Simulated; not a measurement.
Run report: RbCl, single-point calculation

System: RbCl (P4/mmm, 2 atoms in the cell).
Method: DFT, PBEsol, all-electron LAPW, Dirac equation with spin-orbit coupling; levels at fixed fractional wave vectors of a strained or displaced cell.

The structure derives from an entry of the Crystallography Open Database. It belongs to a series of runs on one base structure; here: film at in-plane strain +0.02.

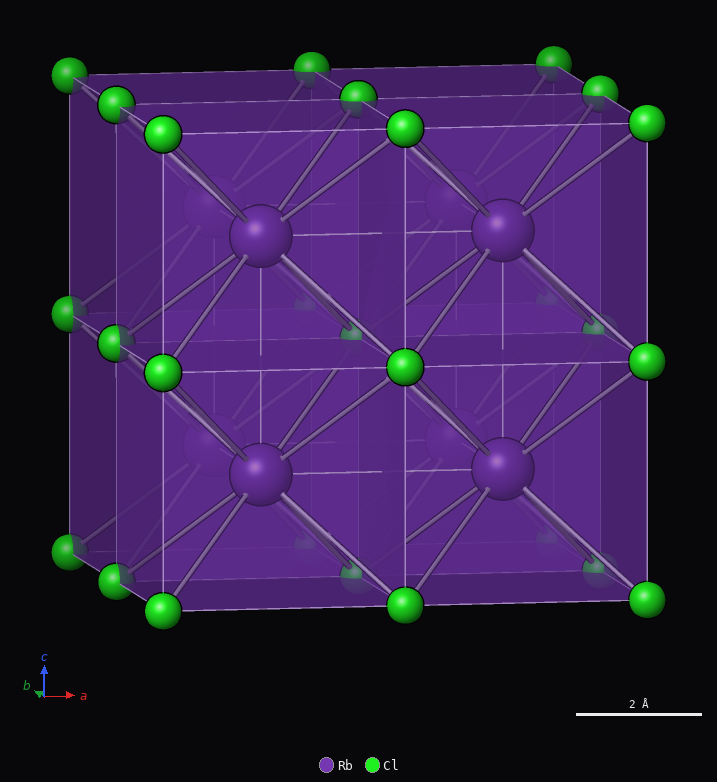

The structure as given in the input (polyhedral view of the cell of the calculation, seen slightly off an axis; polyhedra are completed across the faces of the cell).

## Input file
```yaml
crystal:
  lattice:
    - [3.96411611654, 0.0, 0.0]
    - [0.0, 3.96411611654, 0.0]
    - [0.0, 0.0, 3.86292071749]
  atoms:
    - { symbol: Rb, position: [0.0, 0.0, 0.0] }
    - { symbol: Cl, position: [0.5, 0.5, 0.5] }
kpoints:
  mp_grid: { grid: [6, 6, 6] }
scf:
  occupations: { method: fixed }
  convergence: { dr2_threshold: 1.0e-10 }
hamiltonian:
  xc: pbesol
  pseudopotentials: { kind: all_electron, lapw: { basis_error: 0.0005 } }
magnetization:
  noncollinear: true
  spin_orbit: true
output:
  forces: true
  stress: true
  eigenstates:
    kpoints:
      - [0.0, 0.0, 0.0]
      - [0.0, 0.5, 0.5]
      - [0.5, 0.0, 0.5]
      - [0.5, 0.5, 0.0]
      - [-0.5, -0.5, -0.5]
      - [0.0, -0.5, 0.0]
      - [0.0, 0.0, -0.5]
      - [-0.5, 0.0, 0.0]
  eigenvalues: true
```

Launch command:
```bash
dft run input.yaml --threads 1 --pin off --max-ram 3072MiB --backend cpu --events-out ev --progress --plain --runs-dir out
```

## The program's output
```
LAPW: plane waves up to 5.902 Å⁻¹, error target 5.0e-4 eV per atom; Dirac's equation on spinors; Cl in spheres of 1.693 Å, 13 of its electrons in bands; Rb in spheres of 1.711 Å, 25 of its electrons in bands (how accurate: hamiltonian.pseudopotentials.lapw.basis_error, Limitations)
Engine: dft, x86_64-unknown-linux-gnu
Pseudopotentials: kind: all_electron
Pseudopotential: Rb, LAPW, valence charge 25, lapw/all_electron/dirac/gaussian/Rb, Dirac's equation, gaussian nucleus
Pseudopotential: Cl, LAPW, valence charge 13, lapw/all_electron/dirac/gaussian/Cl, Dirac's equation, gaussian nucleus
Functional definition: PBEsol
  exchange = pbesol_x
  correlation = pbesol_c
davidson cushion auto → on  (no smearing: the cushion is to keep the highest requested band from converging to the state above it; pin scf.eigensolver.cushion to override)
non-collinear run that drives no moment, with spin-orbit: no starting moment large enough to seed its density (crystal.atoms[].spin), no starting occupations that ask for one, no magnetisation constraint and no magnetic field, so the semilocal B_xc is pinned to zero
Crystal: 2 atoms, lattice volume = 60.703 Å³
Basis set: ecut = 132.73409097467976 eV, 203 PW (Γ), exchange–correlation at level 2
Bands: 46, of which v1, the nominal top of the filled ones, is band 38 counted from 1 (37 counted from 0)
Symmetry: 16 space group operations + 16 with time reversal
Magnetic group: BNS 123.340 (UNI 1000), of the structure as read, at distance tolerance 3.9e-5 Å
k-points: 40 of 216
Non-local potential: Rb, projectors of the file, none
Non-local potential: Cl, projectors of the file, none
Initial density: superposition of atomic densities (chi_scale 0.1, normalization cell, long waves kept (reshape's long-wave potential 0.00 eV rms))
Initial wavefunctions: plane waves of lowest kinetic energy (no species holds an atomic orbital)
Functional: x = pbesol(κ = 0.804, μ = 0.12345679012345678), c = pbesol(β = 0.046)
iter 1 solved again at ethr=9.66e-4 eV; its pass at ethr=1.00e-1 eV (dr2=3.67e-1 eV) is discarded
SCF iter   1: F=—  HF=-93622.790446 eV  |F-HF|=—  |Δ(HF+E_count)|=         —  Δρ=1.52e-2  dr2=3.67e-1  dr2_m=0.00e0 (ungated)  ethr=9.66e-4  |M|=0.00e0 ∫|m|=0.00e0 μB  β_m=0.30  ⟨swp⟩=2.7  Hψ=11190  notcnv=0
preconditioner: auto → Resta (q_TF=auto, 2.523 Å⁻¹)  ε∞=2.6  [insulator: Δε(μ)=5.658 eV  Ē_g=14.041 eV  n_scr=18 (ndim 8)  ℏωp=17.8 eV  f_vac=0.009  ε∞_Penn≈2.6]
spin=Noncollinear: Resta preconditioning applied to the charge; magnetization (m_x, m_y, m_z) channels mix plain (no charge-response kernel on spin).
SCF iter   2: F=—  HF=-93622.541889 eV  |F-HF|=—  |Δ(HF+E_count)|=   2.49e-1  Δρ=1.02e-2  dr2=1.78e-1  dr2_m=0.00e0 (ungated)  ethr=9.66e-4  |M|=0.00e0 ∫|m|=0.00e0 μB  β_m=0.43  ⟨swp⟩=2.7  Hψ=5974  notcnv=0
SCF iter   3: F=—  HF=-93622.467486 eV  |F-HF|=—  |Δ(HF+E_count)|=   7.44e-2  Δρ=4.80e-3  dr2=4.28e-2  dr2_m=0.00e0 (ungated)  ethr=4.67e-4  |M|=0.00e0 ∫|m|=0.00e0 μB  β_m=0.70  ⟨swp⟩=3.0  Hψ=6388  notcnv=0
iter 4 solved again at ethr=4.27e-6 eV; its pass at ethr=1.13e-4 eV (dr2=1.62e-3 eV) is discarded
SCF iter   4: F=—  HF=-93622.468660 eV  |F-HF|=—  |Δ(HF+E_count)|=   1.17e-3  Δρ=9.18e-4  dr2=1.62e-3  dr2_m=0.00e0 (ungated)  ethr=4.27e-6  |M|=0.00e0 ∫|m|=0.00e0 μB  β_m=0.85  ⟨swp⟩=2.0  Hψ=10446  notcnv=0
SCF iter   5: F=—  HF=-93622.469845 eV  |F-HF|=—  |Δ(HF+E_count)|=   1.18e-3  Δρ=1.33e-4  dr2=8.07e-6  dr2_m=0.00e0 (ungated)  ethr=4.27e-6  |M|=0.00e0 ∫|m|=0.00e0 μB  β_m=0.79  ⟨swp⟩=3.0  Hψ=6660  notcnv=0
SCF iter   6: F=—  HF=-93622.469825 eV  |F-HF|=—  |Δ(HF+E_count)|=   1.98e-5  Δρ=5.11e-5  dr2=1.43e-6  dr2_m=0.00e0 (ungated)  ethr=2.12e-8  |M|=0.00e0 ∫|m|=0.00e0 μB  β_m=0.71  ⟨swp⟩=3.6  Hψ=7040  notcnv=0
SCF iter   7: F=—  HF=-93622.469825 eV  |F-HF|=—  |Δ(HF+E_count)|=  4.95e-10  Δρ=2.43e-5  dr2=4.07e-7  dr2_m=0.00e0 (ungated)  ethr=3.77e-9  |M|=0.00e0 ∫|m|=0.00e0 μB  β_m=0.85  ⟨swp⟩=3.0  Hψ=6800  notcnv=0  defer=2
SCF iter   8: F=—  HF=-93622.469826 eV  |F-HF|=—  |Δ(HF+E_count)|=   8.68e-7  Δρ=3.75e-6  dr2=1.36e-8  dr2_m=0.00e0 (ungated)  ethr=1.07e-9  |M|=0.00e0 ∫|m|=0.00e0 μB  β_m=0.84  ⟨swp⟩=3.6  Hψ=7106  notcnv=0  defer=2
SCF iter   9: F=—  HF=-93622.469826 eV  |F-HF|=—  |Δ(HF+E_count)|=   1.72e-8  Δρ=1.08e-6  dr2=1.01e-9  dr2_m=0.00e0 (ungated)  ethr=3.58e-11  |M|=0.00e0 ∫|m|=0.00e0 μB  β_m=0.92  ⟨swp⟩=3.8  Hψ=7063  notcnv=0  defer=2
SCF iter  10: F=-93622.469826 eV  HF=-93622.469826 eV  |F-HF|=1.46e-11  |Δ(HF+E_count)|=  9.02e-10  Δρ=1.61e-7  dr2=1.82e-11  dr2_m=0.00e0 (ungated)  ethr=8.19e-12 (applied; sched 2.67e-12)  |M|=0.00e0 ∫|m|=0.00e0 μB  ⟨swp⟩=3.0  Hψ=6632  notcnv=0  defer=2
SCF 1 converged in 10 iterations: F = -93622.469826 eV  dr2 = 1.82e-11
```

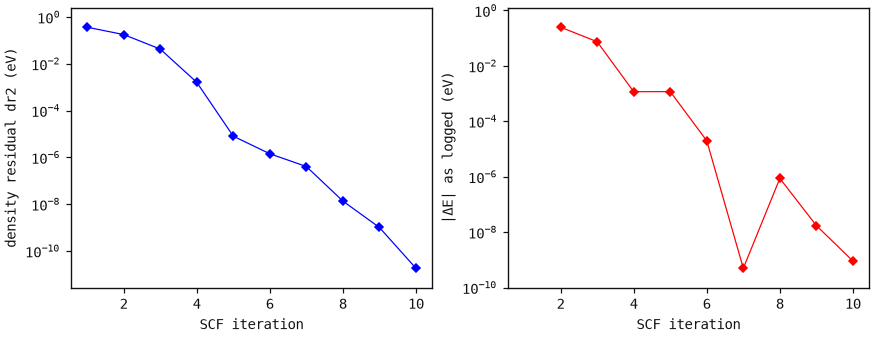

Convergence of the self-consistent field: density residual dr2 and size of the energy change against the SCF iteration. The residual falls at every step.

```
NSCF: frozen V_eff on 8 k-points
SCF converged after 10 iterations
Magnetization: |M| = 0.0000 μB,  M = (+0.0000, +0.0000, +0.0000) μB
Absolute magnetization: 0.0000 μB (∫|m|)
  site 0: m = (+0.0000, +0.0000, +0.0000) μB, |m| = 0.0000 μB  (R = 1.71 Å)
  site 1: m = (+0.0000, +0.0000, +0.0000) μB, |m| = 0.0000 μB  (R = 1.69 Å)
Free energy (F): -93622.469826 eV
Harris-Foulkes:  -93622.469826 eV  (|F-HF|=1.46e-11)
Internal energy: -93622.469826 eV  (E = F + TS)
E sigma→0 (E₀):  -93622.469826 eV
Fermi energy:    3.774160 eV
--- Per-component energies (eV) ---
  E_band       = -3348.185461
  E_kinetic    = 95984.149258
  E_xc         = -3443.301326
  E_electrostatic = -186163.317758  (all electrons and nuclei)
  E_smearing   = -0.000000  (= −TS)
  E_closure    = 0.000000  (closes the sum)
  E_atoms      = -93615.688868  (free atoms, spherical and without spin; not in F)
  Σ components = -93622.469826   (vs F -93622.469826, Δ=0.00e0)
  Basis errors (estimates in eV, not in F): energy 2.0e-4 per atom: plane waves 1.8e-4 (1.3e-4 summed), levels above the bands 0.0e0, relativity 1.9e-8, radial functions 2.0e-5, core shells 2.8e-7; eigenvalues (radial functions only) 1.3e-5; not estimated: angular momenta, meshes, grids; target (lapw.basis_error) 5.0e-4; muffin-tin radii Cl 1.693 Å, Rb 1.711 Å
--- Forces (eV/Å), atoms counted from 1 ---
  atom   1  Rb    -0.00000000     0.00000000     0.00000000
  atom   2  Cl     0.00000000     0.00000000     0.00000000
  max |Σ_I F_I| component: 1.41e-27 eV/Å
--- Stress (GPa, compression-positive) ---
       -0.917059       0.000000       0.000000
        0.000000      -0.917059       0.000000
        0.000000       0.000000       0.000583
  P = ⅓ Tr σ = -0.6112 GPa (-6.112 kbar)
--- Band table (eV; the first three rows and the last of 40) ---
  k-point 0: bands = ["-219.5420", "-219.5420", "-210.4144", "-210.4144", "-210.4126", "-210.4126", "-179.5615", "-179.5615", "-177.8701", "-177.8701", "-177.8672", "-177.8672", "-93.6606", "-93.6606", "-93.6588", "-93.6588", "-92.1109", "-92.1109", "-92.1096", "-92.1096", "-92.1083", "-92.1083", "-20.7785", "-20.7785", "-8.6760", "-8.6760", "-5.3109", "-5.3109", "-4.4307", "-4.4307", "-4.4030", "-4.4030", "3.4938", "3.4938", "3.6168", "3.6168", "3.7091", "3.7091", "8.4848", "8.4848", "9.7477", "9.7477", "9.8541", "9.8541", "14.4637", "14.4637"]
  k-point 1: bands = ["-219.5420", "-219.5420", "-210.4144", "-210.4144", "-210.4126", "-210.4126", "-179.5615", "-179.5615", "-177.8701", "-177.8701", "-177.8672", "-177.8672", "-93.6606", "-93.6606", "-93.6588", "-93.6588", "-92.1109", "-92.1109", "-92.1096", "-92.1096", "-92.1083", "-92.1083", "-20.7674", "-20.7674", "-8.6762", "-8.6762", "-5.3227", "-5.3227", "-4.4558", "-4.4558", "-4.4086", "-4.4086", "3.1903", "3.1903", "3.5085", "3.5085", "3.5897", "3.5897", "9.1565", "9.1565", "9.9845", "9.9845", "10.5041", "10.5041", "14.4540", "14.4540"]
  k-point 2: bands = ["-219.5420", "-219.5420", "-210.4144", "-210.4144", "-210.4126", "-210.4126", "-179.5615", "-179.5615", "-177.8701", "-177.8701", "-177.8672", "-177.8672", "-93.6606", "-93.6606", "-93.6588", "-93.6588", "-92.1109", "-92.1109", "-92.1096", "-92.1096", "-92.1083", "-92.1083", "-20.7451", "-20.7451", "-8.6813", "-8.6813", "-5.3537", "-5.3537", "-4.5330", "-4.5330", "-4.3637", "-4.3637", "2.4390", "2.4390", "3.4506", "3.4506", "3.5324", "3.5324", "10.5984", "10.5984", "10.6426", "10.6426", "11.7588", "11.7588", "14.1829", "14.1829"]
  k-point 39: bands = ["-219.5420", "-219.5420", "-210.4144", "-210.4144", "-210.4126", "-210.4126", "-179.5615", "-179.5615", "-177.8701", "-177.8701", "-177.8672", "-177.8672", "-93.6606", "-93.6606", "-93.6588", "-93.6588", "-92.1109", "-92.1109", "-92.1096", "-92.1096", "-92.1083", "-92.1083", "-20.6745", "-20.6745", "-8.3550", "-8.3550", "-5.6195", "-5.6195", "-4.7926", "-4.7926", "-4.7382", "-4.7382", "2.3758", "2.3758", "2.4655", "2.4655", "2.4865", "2.4865", "13.0232", "13.0232", "13.2459", "13.2459", "13.2725", "13.2725", "13.2959", "13.2959"]
```

## Summary

| quantity | value |
| --- | --- |
| outcome | converged |
| space group (tolerance 0.01 Å) | P4/mmm (123) |
| electrons in bands (core shells apart) | 38 |
| free energy | −93622.4698 eV |
| Fermi energy | 3.774 eV |
| gap on the k-point mesh | 4.71 eV |
| net moment of the cell | 0.00 μB |
| integrated absolute moment | 0.00 μB |
| pressure | −0.61 GPa |
| largest force (length of the vector) | under 0.001 eV/Å |
| hardware | 1 thread of Intel Xeon (Granite Rapids), 64 GiB of memory available, shared host |
| wall time | 36 s |
| peak memory | 0.45 GiB |
